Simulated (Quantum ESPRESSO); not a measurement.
# Energy-loss spectra of BaF2 (Frankdicksonite) at finite momentum

What would EELS show for BaF2 (Frankdicksonite) at finite q?

Main program and level: Quantum ESPRESSO 7.5; DFT, PBE, plane waves with norm-conserving potentials (PseudoDojo), scalar-relativistic, Liouville-Lanczos linear response at finite momentum transfer.

## 1. Set-up

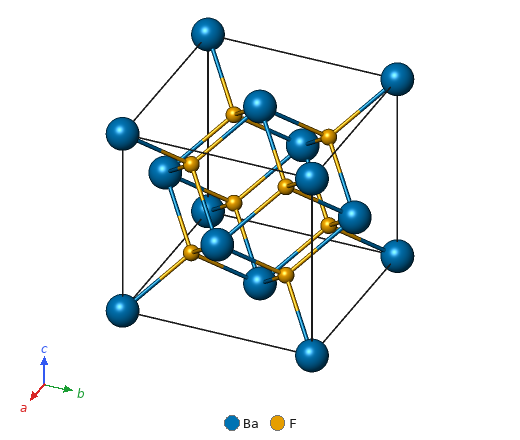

The starting structure, seen from a free direction (barium blue, fluorine orange). This picture shows the conventional cell, with its axes. Some periodic images of atoms are drawn too.

## 2. Ground state

First the ground state: is it a metal or has it a gap?

This step: DFT, PBE, plane waves with norm-conserving potentials (PseudoDojo), scalar-relativistic, ground state (Quantum ESPRESSO 7.5).

scf.in

```
&control
  calculation = 'scf'
  prefix = 'x'
  outdir = './tmp'
  pseudo_dir = './'
  verbosity = 'high'
/
&system
  ibrav = 0
  nat = 3
  ntyp = 2
  ecutwfc = 90
  occupations = 'smearing'
  smearing = 'fd'
  degauss = 0.003675
  nbnd = 16
/
&electrons
  conv_thr = 1e-09
  electron_maxstep = 100
/
ATOMIC_SPECIES
  Ba 1.0 Ba.upf
  F 1.0 F.upf
CELL_PARAMETERS angstrom
  0.000000000000 3.100050000000 3.100050000000
  3.100050000000 0.000000000000 3.100050000000
  3.100050000000 3.100050000000 0.000000000000
ATOMIC_POSITIONS crystal
  Ba 0.000000000000 0.000000000000 0.000000000000
  F 0.750000000000 0.750000000000 0.750000000000
  F 0.250000000000 0.250000000000 0.250000000000
K_POINTS automatic
  6 6 6 0 0 0
```

On the command line:

```
> mpirun -n 4 pw.x -nk 4 -in scf.in
```

What it wrote:

```text
for quantum simulation of materials; please cite

     using ibrav=0 with symmetry is DISCOURAGED, use correct ibrav instead

     G-vector sticks info
     --------------------
     sticks:   dense  smooth     PW     G-vecs:    dense   smooth      PW
     Sum        1711    1711    499                46271    46271    7119

     Using Slab Decomposition

     bravais-lattice index     =            0
     lattice parameter (alat)  =       8.2848  a.u.
[...]
hartree contribution      =      42.00327149 Ry
     xc contribution           =     -35.71181565 Ry
     ewald contribution        =    -105.76021360 Ry

     convergence has been achieved in  10 iterations

     XML data file, charge density, pseudopotentials, collected wavefunctions

                                        0.00s GPU  (     161 calls)

=------------------------------------------------------------------------------=
   JOB DONE.
=------------------------------------------------------------------------------=
[key lines of the parts left out:]
!    total energy              =    -155.31490940 Ry
the Fermi energy is     6.6967 ev
```

Elapsed: 9.1 s, on 4 MPI ranks of Arm Neoverse V2, shared host; peak memory 0.1 GiB.

Numbers from this step:

```
total energy           : -155.3 Ry
gap on the k-mesh      : 6.829 eV
direct gap on the mesh : 6.897 eV
```

There is a gap, 6.83 eV on this mesh (points off the mesh can give less).

## 3. Ground state with the final occupations

The ground state once more, with the occupations that the first run showed to fit.

scf.in, as its differences from that of step 2:

```diff
@@ -12,6 +12,3 @@
   ecutwfc = 90
-  occupations = 'smearing'
-  smearing = 'fd'
-  degauss = 0.003675
-  nbnd = 16
+  occupations = 'fixed'
 /
```

On the command line:

```
> mpirun -n 4 pw.x -nk 4 -in scf.in
```

What it wrote:

```text
[banner, memory and clock lines left out]

     using ibrav=0 with symmetry is DISCOURAGED, use correct ibrav instead

     G-vector sticks info

     bravais-lattice index     =            0
     lattice parameter (alat)  =       8.2848  a.u.
     unit-cell volume          =     402.0987 (a.u.)^3
     number of atoms/cell      =            3
     number of atomic types    =            2
     number of electrons       =        24.00
     number of Kohn-Sham states=           12
[...]
!    total energy              =    -155.31490940 Ry
     estimated scf accuracy    <          7.3E-10 Ry

     The total energy is the sum of the following terms:
     one-electron contribution =     -55.84591018 Ry
     hartree contribution      =      42.00296408 Ry
     xc contribution           =     -35.71174970 Ry
     ewald contribution        =    -105.76021360 Ry

     convergence has been achieved in  11 iterations

     XML data file, charge density, pseudopotentials, collected wavefunctions

                                        0.00s GPU  (     154 calls)
```

Run time: 7.8 s. Hardware: 4 MPI ranks; peak memory 0.1 GiB.

## 4. Loss function, TDDFT

At finite momentum transfer the loss function −Im 1/ε shows plasmons and single-particle transitions.

This step: DFT, PBE, plane waves with norm-conserving potentials (PseudoDojo), scalar-relativistic, Liouville-Lanczos linear response at finite momentum transfer (Quantum ESPRESSO 7.5).

eels.in

```
&lr_input
  prefix = 'x'
  outdir = './tmp'
  restart = .false.
/
&lr_control
  calculator = 'lanczos'
  itermax = 300
  q1 = 0.20933
  q2 = 0.0
  q3 = 0.0
  approximation = 'TDDFT'
  pseudo_hermitian = .true.
/
```

spectrum.in

```
&lr_input
  prefix = 'x'
  outdir = './tmp'
  eels = .true.
  itermax0 = 300
  itermax = 20000
  extrapolation = 'osc'
  epsil = 0.02205
  units = 1
  start = 0.0
  end = 40
  increment = 0.08
/
```

On the command line:

```
> mpirun -n 4 turbo_eels.x -nk 4 -in eels.in
> turbo_spectrum.x -in spectrum.in
```

What it wrote:

```text
[banner, memory and clock lines left out]

     IMPORTANT: XC functional enforced from input :
     Exchange-correlation= PBE
                           (   1   4   3   4   0   0   0)
     Any further DFT definition will be discarded

     G-vector sticks info

     I. Timrov, N. Vast, R. Gebauer, and S. Baroni,
     Electron energy loss and inelastic x-ray scattering cross sections
     from time-dependent density-functional perturbation theory
     Phys. Rev. B 88, 064301 (2013); ibid. 91, 139901 (2015).

     I. Timrov, N. Vast, R. Gebauer, and S. Baroni,
     to time-dependent density-functional perturbation theory
     Comp. Phys. Commun. 196, 460 (2015).

     O. Motornyi, N. Vast, I. Timrov, O. Baseggio, S. Baroni, and A. Dal Corso
     Electron energy loss spectroscopy of bulk gold with ultrasoft
     pseudopotentials and the Liouville-Lanczos method
     Phys. Rev. B  102, 035156 (2020).

     Using the TDDFT approximation

     Transferred momentum: q = (   0.20933   0.00000   0.00000  ) in units 2*pi/a

     G-vector sticks info

     bravais-lattice index     =            0
     lattice parameter (alat)  =       8.2848  a.u.
     unit-cell volume          =     402.0987 (a.u.)^3
     number of atoms/cell      =            3
     number of atomic types    =            2
     number of electrons       =        24.00
     number of Kohn-Sham states=           12
     kinetic-energy cutoff     =      90.0000  Ry
     charge density cutoff     =     360.0000  Ry
     Exchange-correlation= PBE
                           (   1   4   3   4   0   0   0)

     celldm(1)=   8.284810  celldm(2)=   0.000000  celldm(3)=   0.000000
     celldm(4)=   0.000000  celldm(5)=   0.000000  celldm(6)=   0.000000

     crystal axes: (cart. coord. in units of alat)
               a(1) = (   0.000000   0.707107   0.707107 )
               a(2) = (   0.707107   0.000000   0.707107 )
               a(3) = (   0.707107   0.707107   0.000000 )

     reciprocal axes: (cart. coord. in units 2 pi/alat)
               b(1) = ( -0.707107  0.707107  0.707107 )
               b(2) = (  0.707107 -0.707107  0.707107 )
               b(3) = (  0.707107  0.707107 -0.707107 )

     ./Ba.upf
     Pseudo is Norm-conserving + core correction, Zval = 10.0
     Generated using ONCVPSP code by D. R. Hamann
     Using radial grid of 1958 points,  6 beta functions with:
                l(1) =   0
                l(2) =   0
                l(3) =   1
                l(4) =   1
                l(5) =   2
                l(6) =   2

     ./F.upf
     Pseudo is Norm-conserving + core correction, Zval =  7.0
     Generated using ONCVPSP code by D. R. Hamann
     Using radial grid of  832 points,  5 beta functions with:
                l(1) =   0
                l(2) =   0
                l(3) =   1
                l(4) =   1
                l(5) =   2

     atomic species   valence    mass     pseudopotential
     Ba               10.00     1.00000     Ba( 1.00)
     F                 7.00     1.00000     F ( 1.00)

     48 Sym. Ops., with inversion, found

   Cartesian axes

     site n.     atom                  positions (alat units)
         1        Ba     tau(   1) = (   0.0000000   0.0000000   0.0000000  )
         2        F      tau(   2) = (   1.0606602   1.0606602   1.0606602  )
         3        F      tau(   3) = (   0.3535534   0.3535534   0.3535534  )

     number of k points=    96
                       cart. coord. in units 2pi/alat
        k(    1) = (   0.0000000   0.0000000   0.0000000), wk =   0.0092593
        k(    2) = (   0.2093300   0.0000000   0.0000000), wk =   0.0000000
        k(    3) = (   0.1178511   0.1178511  -0.1178511), wk =   0.0370370
        k(    4) = (   0.3271811   0.1178511  -0.1178511), wk =   0.0000000
        k(    5) = (   0.2357023   0.2357023  -0.2357023), wk =   0.0370370
        k(    6) = (   0.4450323   0.2357023  -0.2357023), wk =   0.0000000
        k(    7) = (  -0.3535534  -0.3535534   0.3535534), wk =   0.0370370
        k(    8) = (  -0.1442234  -0.3535534   0.3535534), wk =   0.0000000
        k(    9) = (   0.2357023   0.0000000  -0.0000000), wk =   0.0092593
        k(   10) = (   0.4450323   0.0000000  -0.0000000), wk =   0.0000000
        k(   11) = (   0.3535534   0.1178511  -0.1178511), wk =   0.0370370
        k(   12) = (   0.5628834   0.1178511  -0.1178511), wk =   0.0000000
        k(   13) = (  -0.2357023  -0.4714045   0.4714045), wk =   0.0370370
        k(   14) = (  -0.0263723  -0.4714045   0.4714045), wk =   0.0000000
        k(   15) = (  -0.1178511  -0.3535534   0.3535534), wk =   0.0370370
        k(   16) = (   0.0914789  -0.3535534   0.3535534), wk =   0.0000000
[...]
Dense  grid:    46271 G-vectors     FFT dimensions: (  54,  54,  54)

     The potential is recalculated from file :

     Starting wfcs are   13 atomic wfcs

     Band Structure Calculation
     Davidson diagonalization with overlap

     ethr =  1.00E-11,  avg # of iterations = 11.5

     End of band structure calculation

          k = 0.0000 0.0000 0.0000 (  5817 PWs)   bands (ev):

   -19.8442 -15.6554 -15.6043  -4.6691  -4.6691  -4.6691   1.7341   1.7341
     1.7341   3.1264   3.1264   3.1264

          k = 0.2093 0.0000 0.0000 (  5817 PWs)   bands (ev):

   -19.7909 -15.6802 -15.6741  -4.7530  -4.7530  -4.6402   1.8906   1.8906
     1.9712   2.7917   3.1550   3.1550

          k = 0.1179 0.1179-0.1179 (  5832 PWs)   bands (ev):

   -19.7944 -15.6865 -15.6618  -4.7162  -4.7103  -4.7103   1.8448   1.8448
     2.0096   2.9501   3.0921   3.0921

          k = 0.3272 0.1179-0.1179 (  5815 PWs)   bands (ev):

   -19.7046 -15.7829 -15.7220  -4.8422  -4.8414  -4.6631   2.0912   2.0975
     2.4171   2.4925   3.1098   3.1363

          k = 0.2357 0.2357-0.2357 (  5810 PWs)   bands (ev):

   -19.6894 -15.8208 -15.7105  -4.7965  -4.7894  -4.7894   2.0484   2.0484
     2.5592   2.6793   3.0463   3.0463

          k = 0.4450 0.2357-0.2357 (  5789 PWs)   bands (ev):

   -19.6237 -15.8814 -15.7619  -4.8808  -4.8778  -4.7536   2.2370   2.2465
     2.3845   2.8391   3.0510   3.0795

          k =-0.3536-0.3536 0.3536 (  5810 PWs)   bands (ev):

   -19.6338 -15.8960 -15.7302  -4.8308  -4.8275  -4.8275   2.1358   2.1358
     2.5558   2.8556   3.0405   3.0405

          k =-0.1442-0.3536 0.3536 (  5793 PWs)   bands (ev):

   -19.6346 -15.8635 -15.7615  -4.8399  -4.8291  -4.8227   2.2188   2.2295
     2.4368   2.7773   2.9494   3.1584

          k = 0.2357 0.0000-0.0000 (  5810 PWs)   bands (ev):

   -19.7777 -15.6914 -15.6862  -4.7730  -4.7730  -4.6329   1.9300   1.9300
     2.0307   2.7154   3.1601   3.1601

          k = 0.4450 0.0000-0.0000 (  5774 PWs)   bands (ev):

[...]
8 Sym.Ops. (no q -> -q+G )

                                    s                        frac. trans.

      isym =  1     identity

 cryst.   s( 1) = (     1          0          0      )
                  (     0          1          0      )
                  (     0          0          1      )

 cart.    s( 1) = (  1.0000000 -0.0000000  0.0000000 )
                  ( -0.0000000  1.0000000  0.0000000 )
                  ( -0.0000000  0.0000000  1.0000000 )

 cryst.   s( 2) = (    -1          0          0      )
                  (    -1          0          1      )
                  (    -1          1          0      )

 cart.    s( 2) = (  1.0000000  0.0000000 -0.0000000 )
                  ( -0.0000000 -1.0000000 -0.0000000 )
                  ( -0.0000000 -0.0000000 -1.0000000 )

 cryst.   s( 3) = (     0         -1          1      )
                  (     0          0          1      )
                  (    -1          0          1      )

 cart.    s( 3) = (  1.0000000 -0.0000000 -0.0000000 )
                  ( -0.0000000 -0.0000000  1.0000000 )
                  ( -0.0000000 -1.0000000  0.0000000 )

 cryst.   s( 4) = (     0          1         -1      )
                  (    -1          1          0      )
                  (     0          1          0      )

 cart.    s( 4) = (  1.0000000  0.0000000  0.0000000 )
                  ( -0.0000000  0.0000000 -1.0000000 )
                  ( -0.0000000  1.0000000 -0.0000000 )

 cryst.   s( 5) = (     0         -1          1      )
[...]
cart.    s( 5) = (  1.0000000 -0.0000000 -0.0000000 )
[...]
cryst.   s( 6) = (     0          1         -1      )
[...]
cart.    s( 6) = (  1.0000000  0.0000000  0.0000000 )
[...]
cryst.   s( 7) = (    -1          0          0      )
                  (    -1          1          0      )
                  (    -1          0          1      )

 cart.    s( 7) = (  1.0000000 -0.0000000  0.0000000 )
                  ( -0.0000000 -0.0000000 -1.0000000 )
                  ( -0.0000000 -1.0000000 -0.0000000 )

 cryst.   s( 8) = (     1          0          0      )
                  (     0          0          1      )
                  (     0          1          0      )

 cart.    s( 8) = (  1.0000000  0.0000000 -0.0000000 )
                  ( -0.0000000  0.0000000  1.0000000 )
                  ( -0.0000000  1.0000000  0.0000000 )

     G cutoff =  625.9042  (  46271 G-vectors)     FFT grid: ( 54, 54, 54)
     number of k points=    96
                       cart. coord. in units 2pi/a_0
[...]
k(   89) = (  -0.3535534   0.5892557  -0.1178511), wk =   0.0740741
        k(   90) = (  -0.1442234   0.5892557  -0.1178511), wk =   0.0000000
        k(   91) = (  -0.0000000  -0.2357023  -0.7071068), wk =   0.0370370
        k(   92) = (   0.2093300  -0.2357023  -0.7071068), wk =   0.0000000
        k(   93) = (   0.2357023  -0.0000000  -0.7071068), wk =   0.0185185
        k(   94) = (   0.4450323  -0.0000000  -0.7071068), wk =   0.0000000
        k(   95) = (  -0.2357023  -0.0000000   0.7071068), wk =   0.0185185
        k(   96) = (  -0.0263723  -0.0000000   0.7071068), wk =   0.0000000

     ./Ba.upf
     Pseudo is Norm-conserving + core correction, Zval = 10.0
     Generated using ONCVPSP code by D. R. Hamann
     Using radial grid of 1958 points,  6 beta functions with:
                l(1) =   0
                l(2) =   0
                l(3) =   1
                l(4) =   1
                l(5) =   2
                l(6) =   2

     ./F.upf
     Pseudo is Norm-conserving + core correction, Zval =  7.0
     Generated using ONCVPSP code by D. R. Hamann
     Using radial grid of  832 points,  5 beta functions with:
                l(1) =   0
                l(2) =   0
                l(3) =   1
                l(4) =   1
                l(5) =   2

     LANCZOS LINEAR-RESPONSE SPECTRUM CALCULATION

     Using the pseudo-Hermitian Lanczos algorithm

     Number of Lanczos iterations =    300

     Lanczos iteration:      1
     alpha(00000001)=  0.000000
     beta (00000001)=  0.571697
     gamma(00000001)=  0.571697
     z1=       1  0.000000000000000E+00  0.000000000000000E+00

     Lanczos iteration:      2
     alpha(00000002)=  0.000000
     beta (00000002)=  8.068634
     gamma(00000002)=  8.068634
     z1=       1  0.708542907861229E-01 -0.415143588815125E-17

     Lanczos iteration:      3
     alpha(00000003)=  0.000000
     beta (00000003)= 25.487666
     gamma(00000003)= 25.487666
     z1=       1  0.000000000000000E+00  0.000000000000000E+00

     Lanczos iteration:      4
     alpha(00000004)=  0.000000
     beta (00000004)= 33.461440
     gamma(00000004)= 33.461440
     z1=       1 -0.539698978216545E-01 -0.185648602944503E-15

     Lanczos iteration:      5
     alpha(00000005)=  0.000000
     beta (00000005)= 46.048207
     gamma(00000005)= 46.048207
     z1=       1  0.000000000000000E+00  0.000000000000000E+00

     Lanczos iteration:      6
     alpha(00000006)=  0.000000
     beta (00000006)= 54.011918
     gamma(00000006)= 54.011918
     z1=       1  0.460123826464876E-01  0.220845481621104E-15

     Lanczos iteration:      7
     alpha(00000007)=  0.000000
     beta (00000007)= 45.377618
     gamma(00000007)= 45.377618
     z1=       1  0.000000000000000E+00  0.000000000000000E+00

     Lanczos iteration:      8
     alpha(00000008)=  0.000000
     beta (00000008)= 40.564630
     gamma(00000008)= 40.564630
     z1=       1 -0.514717459536633E-01 -0.289737665655864E-15

     Lanczos iteration:      9
     alpha(00000009)=  0.000000
     beta (00000009)= 42.371446
     gamma(00000009)= 42.371446
     z1=       1  0.000000000000000E+00  0.000000000000000E+00

     Lanczos iteration:     10
     alpha(00000010)=  0.000000
     beta (00000010)= 48.097405
     gamma(00000010)= 48.097405
     z1=       1  0.453440744614552E-01  0.194677789395710E-15

[... 280 further cycles ...]
     Lanczos iteration:    291
     alpha(00000291)=  0.000000
     beta (00000291)= 45.312915
     gamma(00000291)= 45.312915
     z1=       1  0.000000000000000E+00  0.000000000000000E+00

     Lanczos iteration:    292
     alpha(00000292)=  0.000000
     beta (00000292)= 46.035474
     gamma(00000292)= 46.035474
     z1=       1 -0.388399328394304E-02 -0.917103718837369E-13

     Lanczos iteration:    293
     alpha(00000293)=  0.000000
     beta (00000293)= 45.379542
     gamma(00000293)= 45.379542
     z1=       1  0.000000000000000E+00  0.000000000000000E+00

     Lanczos iteration:    294
     alpha(00000294)=  0.000000
     beta (00000294)= 46.035745
     gamma(00000294)= 46.035745
     z1=       1  0.382863001550129E-02  0.907200485228632E-13

     Lanczos iteration:    295
     alpha(00000295)=  0.000000
     beta (00000295)= 45.305576
     gamma(00000295)= 45.305576
     z1=       1  0.000000000000000E+00  0.000000000000000E+00

     Lanczos iteration:    296
     alpha(00000296)=  0.000000
     beta (00000296)= 46.001616
     gamma(00000296)= 46.001616
     z1=       1 -0.377069978919869E-02 -0.895363111129563E-13

     Lanczos iteration:    297
     alpha(00000297)=  0.000000
     beta (00000297)= 45.389547
     gamma(00000297)= 45.389547
     z1=       1  0.000000000000000E+00  0.000000000000000E+00

     Lanczos iteration:    298
     alpha(00000298)=  0.000000
     beta (00000298)= 45.917203
     gamma(00000298)= 45.917203
     z1=       1  0.372736891962792E-02  0.885738644637070E-13

     Lanczos iteration:    299
     alpha(00000299)=  0.000000
     beta (00000299)= 45.352055
     gamma(00000299)= 45.352055
     z1=       1  0.000000000000000E+00  0.000000000000000E+00

     Lanczos iteration:    300
     alpha(00000300)=  0.000000
     beta (00000300)= 46.014116
     gamma(00000300)= 46.014116
     z1=       1 -0.367373876772529E-02 -0.872445224182214E-13
     End of Lanczos iterations

     Finished linear response calculation...

                                        0.00s GPU  (     150 calls)
                                        0.00s GPU  (    1800 calls)

     US routines

     EELS routines
                                        0.00s GPU  (     150 calls)
```

The job ended after 5 min (4 MPI ranks; peak memory 0.25 GiB; 20 min of CPU time).

Numbers from this step:

```
f-sum rule violated by                                    : 45.6 %
centre of weight of the strongest loss peak in the window : 26.37 eV
```

(Continued in part 2 of 2.)

[Machine, clock, banner and «Message from routine» lines are left out of the logs.]

[Logs are printed without paths, hosts, clocks, repeated set-up lines and the standing remarks that a program may print on its own settings, such as how far it seeks lower states.]

[Hosts, paths, dates, database ids (printed as entryN), source tags and the programs' standing remarks are cut or masked in the printed files.]
